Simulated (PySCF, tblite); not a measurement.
# C9H27NSi3: NMR shifts, core binding energies, part 1 of 2

Wanted: NMR shifts, core binding energies for C9H27NSi3 (`C[Si](C)(C)N([Si](C)(C)C)[Si](C)(C)C`).

Computed with tblite 0.8.0 and PySCF 2.14.0 and routines of our own; the level stands in each step. Atoms count from 0.

**Experimental background.**

Beach, A photoelectron spectroscopic study of bonding in inorganic and organometallic compounds, PhD thesis, LBL 1985 reports, for the gas: Si2p binding energy of Si1 106.35 eV; C1s binding energy of C0 289.6 eV.

The results are compared with them further down.

## 1. The system as given

40 atoms, charge 0, multiplicity 1; geometry from: force field, distance geometry or constructed start.

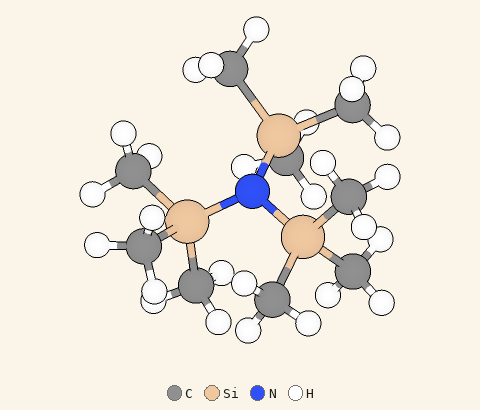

The starting geometry (carbon grey, silicon light orange, nitrogen blue, hydrogen white).

## 2. Optimising the geometry with GFN2-xTB

The job: settings as JSON, then the geometry in Å.

```
{"job": {"kind": "relax", "xc": "GFN2-xTB", "basis": "xTB"}, "charge": 0, "multiplicity": 1}
C      0.007800     2.461800    -1.930000
Si    -0.750800     1.427100    -0.531500
C     -0.690700     2.425500     1.072600
C     -2.581500     1.362700    -1.026100
N      0.047400    -0.092000    -0.381900
Si     1.682500    -0.063500     0.128900
C      2.677200    -1.475200    -0.666900
C      1.867200    -0.169700     2.007400
C      2.696800     1.461100    -0.383300
Si    -0.907700    -1.424900     0.129100
C     -1.778100    -1.113200     1.768900
C      0.016200    -3.071600     0.350400
C     -2.210000    -1.876100    -1.177000
H      0.832700     3.081200    -1.576900
H     -0.757300     3.146200    -2.334000
H      0.351100     1.821100    -2.734600
H     -1.286100     3.343900     0.955900
H      0.321400     2.720900     1.333500
H     -1.117300     1.862500     1.909000
H     -3.193000     0.884900    -0.249100
H     -2.711100     0.840300    -1.970600
H     -2.956100     2.380600    -1.150400
H      2.644400    -2.380200    -0.051400
H      2.297100    -1.700200    -1.668800
H      3.729900    -1.186000    -0.749500
H      1.296400     0.623600     2.504000
H      2.917200    -0.063800     2.285300
H      1.514100    -1.132100     2.394900
H      3.734100     1.332000    -0.066100
H      2.696700     1.581700    -1.466500
H      2.328100     2.376900     0.087700
H     -2.301000    -2.017000     2.092300
H     -2.518500    -0.312700     1.692700
H     -1.056700    -0.845300     2.555300
H      0.518600    -3.363800    -0.579700
H      0.746200    -3.022100     1.161600
H     -0.702300    -3.854900     0.598600
H     -2.447000    -2.939600    -1.114500
H     -1.825700    -1.684400    -2.188900
H     -3.142100    -1.322100    -1.031400
```

Run with:

```bash
OMP_NUM_THREADS=4 python large_run.py task.json out
```

This one command runs all jobs of the session in turn.

The program printed:

```text
step      E/eV     max force
  0   -1119.85433    1.635
  1   -1119.97415    0.558
  2   -1120.00579    0.206
  3   -1120.01684    0.223
  4   -1120.05194    0.363
  5   -1120.07602    0.351
  6   -1120.09095    0.155
  7   -1120.09668    0.099
  8   -1120.10042    0.135
  9   -1120.10370    0.138
 10   -1120.10568    0.078
 11   -1120.10664    0.045
 12   -1120.10741    0.052
 13   -1120.10843    0.080
 14   -1120.10954    0.078
 15   -1120.11037    0.048
 16   -1120.11092    0.036
 17   -1120.11143    0.043
 18   -1120.11206    0.053
 19   -1120.11287    0.060
 20   -1120.11403    0.062
 21   -1120.11594    0.119
 22   -1120.11936    0.177
 23   -1120.12497    0.201
 24   -1120.13109    0.167
 25   -1120.13405    0.083
 26   -1120.13511    0.042
 27   -1120.13569    0.039
 28   -1120.13610    0.034
 29   -1120.13659    0.045
 30   -1120.13729    0.053
 31   -1120.13828    0.064
 32   -1120.13972    0.100
 33   -1120.14174    0.112
 34   -1120.14398    0.081
 35   -1120.14581    0.062
 36   -1120.14731    0.072
 37   -1120.14902    0.097
 38   -1120.15116    0.115
 39   -1120.15354    0.088
 40   -1120.15562    0.069
 41   -1120.15711    0.052
 42   -1120.15803    0.058
 43   -1120.15853    0.060
 44   -1120.15902    0.031
 45   -1120.15929    0.019
```

Relaxation path:

| step | energy from step 0 (eV) | largest force (eV/Å) |
| --- | --- | --- |
| 0 | 0.0000 | 1.6353 |
| 1 | -0.1198 | 0.5578 |
| 2 | -0.1515 | 0.2058 |
| 3 | -0.1625 | 0.2230 |
| 4 | -0.1976 | 0.3629 |
| 5 | -0.2217 | 0.3513 |
| 6 | -0.2366 | 0.1554 |
| 7 | -0.2424 | 0.0998 |
| 8 | -0.2461 | 0.1352 |
| 11 | -0.2523 | 0.0451 |
| 14 | -0.2552 | 0.0784 |
| 17 | -0.2571 | 0.0428 |
| 20 | -0.2597 | 0.0622 |
| 23 | -0.2706 | 0.2002 |
| 26 | -0.2808 | 0.0415 |
| 29 | -0.2823 | 0.0451 |
| 32 | -0.2854 | 0.1000 |
| 35 | -0.2915 | 0.0623 |
| 38 | -0.2968 | 0.1151 |
| 41 | -0.3028 | 0.0520 |
| 42 | -0.3037 | 0.0589 |
| 43 | -0.3042 | 0.0602 |
| 44 | -0.3047 | 0.0313 |
| 45 | -0.3050 | 0.0186 |

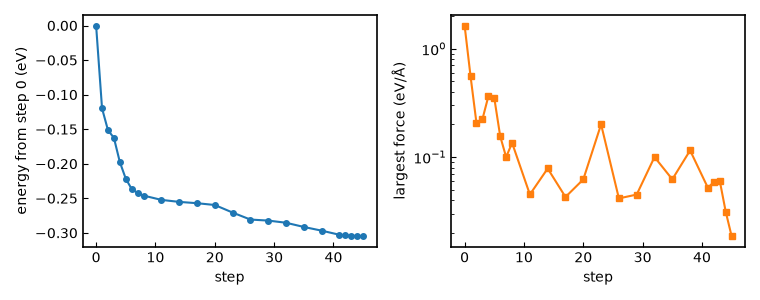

Energy and force, step by step.

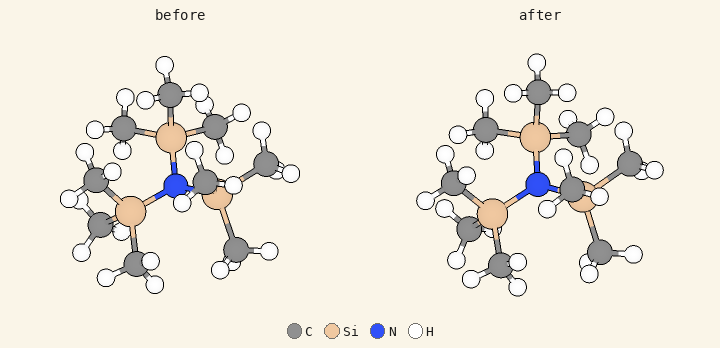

Before and after, at one scale.

Distances of close pairs at the start and the end, largest changes first:

| bond | before (Å) | after (Å) | change (Å) |
| --- | --- | --- | --- |
| N4–Si5 | 1.713 | 1.764 | +0.050 |
| N4–Si9 | 1.718 | 1.765 | +0.047 |
| Si1–N4 | 1.723 | 1.764 | +0.042 |
| Si9–C10 | 1.882 | 1.910 | +0.028 |
| Si1–C2 | 1.890 | 1.911 | +0.021 |
| Si5–C7 | 1.891 | 1.909 | +0.019 |
| C0–H14 | 1.103 | 1.086 | -0.017 |
| C3–H19 | 1.098 | 1.083 | -0.016 |

The next job starts from the end point, and lists it.

## 3. Relaxing the molecule at PBE0-D3(BJ)/def2-SVP

The job: settings as JSON, then the geometry in Å.

```
{"job": {"xc": "PBE0", "basis": "def2-SVP", "d3": "d3bj", "grid": 1, "kind": "geom"}, "charge": 0, "multiplicity": 1}
C      0.008383     2.325514    -2.025633
Si    -0.774472     1.506040    -0.486972
C     -0.650080     2.646827     1.041141
C     -2.626113     1.356519    -0.911746
N      0.015548    -0.031283    -0.132569
Si     1.747175    -0.063045     0.200399
C      2.597482    -1.442460    -0.810304
C      2.025117    -0.310413     2.073282
C      2.672574     1.528312    -0.288672
Si    -0.962514    -1.463813     0.191353
C     -1.989414    -1.180761     1.777184
C      0.044138    -3.058776     0.463043
C     -2.087530    -1.855192    -1.302726
H      0.746390     3.072547    -1.757400
H     -0.751279     2.823866    -2.620580
H      0.494021     1.590555    -2.658817
H     -1.135871     3.600627     0.857255
H      0.381147     2.849092     1.309530
H     -1.126792     2.194606     1.905472
H     -3.186456     0.788732    -0.179783
H     -2.775412     0.891148    -1.879049
H     -3.064098     2.349440    -0.959229
H      2.739597    -2.345187    -0.228213
H      2.017307    -1.702750    -1.688973
H      3.578157    -1.119744    -1.146330
H      1.571644     0.491204     2.647345
H      3.083928    -0.328223     2.312109
H      1.594211    -1.241414     2.423760
H      3.688529     1.482010     0.091956
H      2.737092     1.637696    -1.364644
H      2.218843     2.427049     0.108488
H     -2.600012    -2.047850     2.009987
H     -2.653065    -0.328962     1.679198
H     -1.346320    -0.992184     2.630961
H      0.501468    -3.401933    -0.457514
H      0.827602    -2.949365     1.201989
H     -0.618794    -3.847337     0.807058
H     -2.175499    -2.928130    -1.445592
H     -1.686017    -1.432147    -2.217469
H     -3.090616    -1.466991    -1.170204
```

The program printed:

```text
step   0  E = -1281.21884449  max force = 0.017854
step   1  E = -1281.22619365  max force = 0.003882
step   2  E = -1281.22686983  max force = 0.001415
step   3  E = -1281.22698242  max force = 0.000614
step   4  E = -1281.22697873  max force = 0.001043
step   5  E = -1281.22707536  max force = 0.000721
step   6  E = -1281.22713957  max force = 0.000655
step   7  E = -1281.22725631  max force = 0.000711
step   8  E = -1281.22735456  max force = 0.000886
step   9  E = -1281.22746460  max force = 0.000680
step  10  E = -1281.22751913  max force = 0.000413
step  11  E = -1281.22753746  max force = 0.000351
optimisation converged
```

It took 4.1 min on 4 threads of Arm Neoverse V2, shared host; peak memory 2.9 GiB.

Relaxation path:

| step | energy from step 0 (eV) | largest force component (eV/Å) |
| --- | --- | --- |
| 0 | 0.0000 | 0.9181 |
| 1 | -0.2000 | 0.1996 |
| 2 | -0.2184 | 0.0728 |
| 3 | -0.2214 | 0.0316 |
| 4 | -0.2213 | 0.0536 |
| 5 | -0.2240 | 0.0371 |
| 6 | -0.2257 | 0.0337 |
| 7 | -0.2289 | 0.0366 |
| 8 | -0.2316 | 0.0456 |
| 9 | -0.2346 | 0.0350 |
| 10 | -0.2360 | 0.0212 |
| 11 | -0.2365 | 0.0180 |

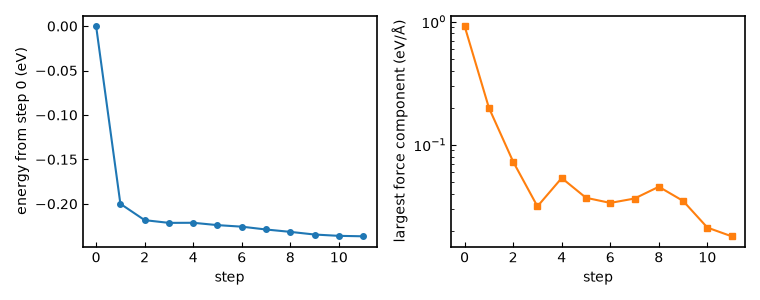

Energy and largest force along the relaxation.

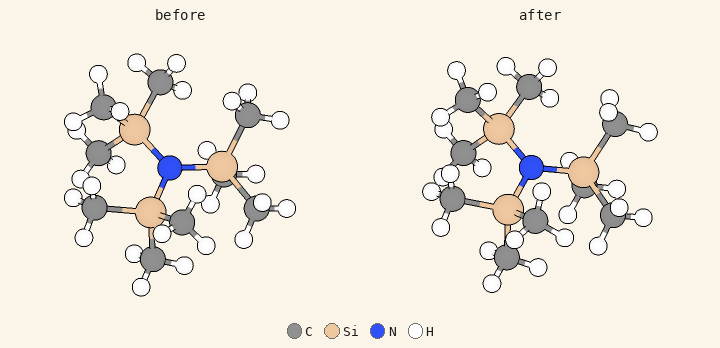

Before and after, at one scale.

Distances of close pairs at the start and the end, largest changes first:

| bond | before (Å) | after (Å) | change (Å) |
| --- | --- | --- | --- |
| C0–Si1 | 1.911 | 1.884 | -0.027 |
| Si9–C12 | 1.911 | 1.884 | -0.027 |
| Si5–C6 | 1.910 | 1.884 | -0.026 |
| Si1–C2 | 1.911 | 1.886 | -0.025 |
| Si9–C10 | 1.910 | 1.885 | -0.025 |
| Si5–C7 | 1.909 | 1.885 | -0.024 |
| Si9–C11 | 1.906 | 1.886 | -0.020 |
| Si1–C3 | 1.906 | 1.886 | -0.020 |

The next job starts from the end point, and lists it.

| at the end point | value |
| --- | --- |
| rotational constants (GHz, main isotopes) | 0.554, 0.553, 0.377 |
| dipole moment (D) | 0.07 |

## 4. NMR shifts: GIAO PBE0/pcSseg-2

The job: settings as JSON, then the geometry in Å.

```
{"job": {"kind": "nmr", "xc": "PBE0", "basis": "pcSseg-2", "pop": true}, "charge": 0, "multiplicity": 1}
C     -0.266813     2.443681    -1.937230
Si    -0.892627     1.429064    -0.477901
C     -0.895006     2.459773     1.100997
C     -2.699986     1.088570    -0.894930
N      0.049936    -0.051434    -0.234885
Si     1.769369     0.075882     0.169485
C      2.825526    -1.130537    -0.819763
C      2.018912    -0.181941     2.020288
C      2.494166     1.769687    -0.232095
Si    -0.799125    -1.572761     0.084367
C     -1.806723    -1.426960     1.671275
C      0.375674    -3.026761     0.331187
C     -1.887944    -2.098286    -1.360808
H      0.629858     3.036926    -1.716527
H     -1.061400     3.139408    -2.251290
H     -0.041319     1.785844    -2.791551
H     -1.497206     3.373169     0.970246
H      0.115276     2.767256     1.409658
H     -1.332477     1.879054     1.928572
H     -3.231108     0.453407    -0.172385
H     -2.815261     0.650690    -1.897377
H     -3.207034     2.067613    -0.903615
H      2.789053    -2.161085    -0.443047
H      2.511481    -1.141244    -1.875480
H      3.875079    -0.797495    -0.784537
H      1.452298     0.577390     2.582666
H      3.082604    -0.078870     2.288745
H      1.680821    -1.170571     2.364558
H      3.533815     1.757820     0.135119
H      2.532281     1.957899    -1.314940
H      1.986387     2.615055     0.253353
H     -2.326088    -2.372919     1.893518
H     -2.565236    -0.631525     1.623902
H     -1.139682    -1.198312     2.517699
H      0.928113    -3.274107    -0.586897
H      1.096310    -2.902052     1.151999
H     -0.253948    -3.897439     0.578921
H     -2.132936    -3.166925    -1.251792
H     -1.344621    -1.974576    -2.311087
H     -2.832102    -1.543810    -1.433937
```

Level: GIAO PBE0/pcSseg-2 NMR shielding, non-relativistic, gas phase.

The program printed:

```text
start: PBE on a coarse grid of 30556 points
cycle   1  E = -1281.3038872946  dE =  3.838e-01  |g| = 1.384e+00  |ddm| = 4.353e+00
cycle   2  E = -1280.5319633566  dE =  7.719e-01  |g| = 2.155e+00  |ddm| = 3.202e+00
cycle   3  E = -1281.7468402547  dE = -1.215e+00  |g| = 3.456e-01  |ddm| = 2.652e+00
cycle   4  E = -1281.7749052140  dE = -2.806e-02  |g| = 1.017e-01  |ddm| = 4.476e-01
cycle   5  E = -1281.7768229703  dE = -1.918e-03  |g| = 4.291e-02  |ddm| = 9.417e-02
cycle   6  E = -1281.7772897978  dE = -4.668e-04  |g| = 2.334e-03  |ddm| = 4.977e-02
final grid: 260120 points
cycle   7  E = -1281.9661076287  dE = -1.110e-02  |g| = 3.355e-02  |ddm| = 4.250e-01
cycle   8  E = -1281.9660811486  dE =  2.648e-05  |g| = 3.368e-02  |ddm| = 4.958e-02
cycle   9  E = -1281.9663584659  dE = -2.773e-04  |g| = 5.129e-03  |ddm| = 2.398e-02
cycle  10  E = -1281.9663613220  dE = -2.856e-06  |g| = 3.803e-03  |ddm| = 5.493e-03
cycle  11  E = -1281.9663640520  dE = -2.730e-06  |g| = 3.399e-04  |ddm| = 3.379e-03
cycle  12  E = -1281.9663666042  dE = -2.552e-06  |g| = 1.109e-04  |ddm| = 5.693e-04
cycle  13  E = -1281.9663645138  dE =  2.090e-06  |g| = 1.718e-05  |ddm| = 1.900e-04
converged SCF energy = -1281.9663645138

GIAO shielding tensors (ppm)
atom      isotropic    diamagn.    paramagn.     s11        s22        s33       span
  0 C      178.721     249.177     -70.457    169.491    179.178    187.493     18.002
  1 Si     337.171     883.823    -546.652    319.029    332.024    360.460     41.431
  2 C      179.666     249.762     -70.096    172.723    178.123    188.151     15.428
  3 C      176.907     251.107     -74.201    167.771    178.387    184.562     16.791
  4 N      204.771     339.957    -135.186    196.077    196.374    221.862     25.785
  5 Si     337.174     883.775    -546.601    319.234    331.991    360.297     41.064
  6 C      178.639     249.256     -70.617    169.217    179.302    187.399     18.182
  7 C      179.647     249.742     -70.095    172.912    177.965    188.065     15.154
  8 C      176.963     251.122     -74.160    167.654    178.495    184.739     17.085
  9 Si     337.146     883.870    -546.724    319.202    332.302    359.934     40.732
 10 C      179.845     249.733     -69.888    173.219    178.092    188.224     15.006
 11 C      176.776     251.249     -74.473    167.533    178.164    184.629     17.095
 12 C      178.884     248.943     -70.059    169.315    179.423    187.914     18.598
 13 H       30.810      33.932      -3.122     25.687     30.934     35.809     10.122
 14 H       31.383      31.292       0.091     26.570     29.304     38.276     11.706
 15 H       31.124      34.027      -2.903     27.984     29.484     35.903      7.919
 16 H       31.317      31.531      -0.214     27.112     28.133     38.706     11.594
 17 H       30.829      35.108      -4.278     26.446     30.517     35.525      9.078
 18 H       31.054      35.059      -4.005     27.493     30.174     35.496      8.002
 19 H       30.712      35.203      -4.491     26.440     30.379     35.316      8.876
 20 H       30.895      34.678      -3.783     27.128     29.948     35.609      8.481
 21 H       31.373      32.085      -0.712     27.242     28.810     38.068     10.826
 22 H       30.773      34.002      -3.230     25.604     30.927     35.787     10.183
 23 H       31.119      34.011      -2.892     27.980     29.461     35.916      7.935
 24 H       31.390      31.274       0.116     26.586     29.267     38.316     11.730
 25 H       31.063      35.069      -4.006     27.516     30.173     35.500      7.983
 26 H       31.314      31.464      -0.150     27.108     28.142     38.691     11.583
 27 H       30.824      35.090      -4.266     26.422     30.514     35.534      9.112
 28 H       31.383      32.046      -0.663     27.235     28.812     38.101     10.866
 29 H       30.874      34.721      -3.846     26.966     30.100     35.558      8.592
 30 H       30.728      35.123      -4.395     26.490     30.377     35.317      8.827
 31 H       31.310      31.464      -0.155     27.097     28.114     38.718     11.620
 32 H       30.822      35.091      -4.269     26.439     30.510     35.516      9.077
 33 H       31.065      35.055      -3.989     27.515     30.163     35.517      8.002
 34 H       30.840      34.855      -4.015     26.830     30.207     35.484      8.654
 35 H       30.718      35.080      -4.362     26.485     30.369     35.300      8.816
 36 H       31.378      32.079      -0.701     27.226     28.801     38.105     10.879
 37 H       31.398      31.304       0.094     26.608     29.249     38.338     11.730
 38 H       31.125      33.974      -2.848     28.003     29.438     35.935      7.932
 39 H       30.808      33.943      -3.135     25.604     30.948     35.870     10.266
```

It took 79 s on 4 threads of Arm Neoverse V2, shared host; peak memory 3.4 GiB.

The references, computed at this level on geometries of the same kind, shield at (ppm): ¹H TMS 31.25, ¹³C TMS 184.1, ²⁹Si TMS 341.3, ¹⁵N NH3 261.7. Their shielding less the atom's gives the shift. The references are single molecules in the gas phase, so shifts against H2O, NH3, PH3, H3PO4 or CFCl3 are not on the usual liquid scales and can be off by tens of ppm. Atoms listed in one row are averaged.

| atoms | environment | σ (ppm) | δ (ppm) |
| --- | --- | --- | --- |
| C0, C2, C3, C6, C7 and 4 more | methyl carbon bonded to Si | 178.4 | 5.7 |
| H13, H14, H15, H16, H17 and 22 more | hydrogen on a methyl carbon bonded to Si | 31.05 | 0.19 |
| Si1, Si5, Si9 | silicon bonded to 3 C, N | 337.2 | 4.1 |
| N4 | nitrogen bonded to 3 Si | 204.8 | 56.9 |

The run also stored atomic charges by several schemes (e):

| atoms | Mulliken | IAO | Hirshfeld | ESP fit |
| --- | --- | --- | --- | --- |
| C0, C2, C3, C6, C7 and 4 more | -0.29 | -0.74 | -0.22 | -0.78 |
| Si1, Si5, Si9 | 0.69 | 1.19 | 0.42 | 1.33 |
| N4 | -0.86 | -1.02 | -0.36 | -1.30 |

Hirshfeld charges:

C0 -0.22; Si1 0.42; C2 -0.23; C3 -0.22; N4 -0.36; Si5 0.42; C6 -0.22; C7 -0.23; C8 -0.22; Si9 0.42; C10 -0.23; C11 -0.22; C12 -0.22; H13 0.04; H14 0.04; H15 0.04; H16 0.04; H17 0.04; H18 0.04; H19 0.04; H20 0.04; H21 0.04; H22 0.04; H23 0.04; H24 0.04; H25 0.04; H26 0.04; H27 0.04; H28 0.04; H29 0.04; H30 0.04; H31 0.04; H32 0.04; H33 0.04; H34 0.04; H35 0.04; H36 0.04; H37 0.04; H38 0.04; H39 0.04

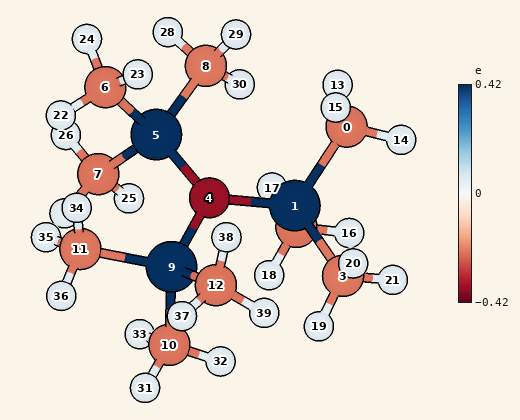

Hirshfeld charges, as colours on the atoms.

Mayer bond orders: C0–Si1 0.93, Si1–C2 0.97, Si1–C3 0.96, Si1–N4 0.89, N4–Si5 0.90, Si5–C6 0.93, Si5–C7 0.97, Si5–C8 0.96, N4–Si9 0.89, Si9–C10 0.97, Si9–C11 0.96, Si9–C12 0.93.

(Continued in part 2 of 2.)
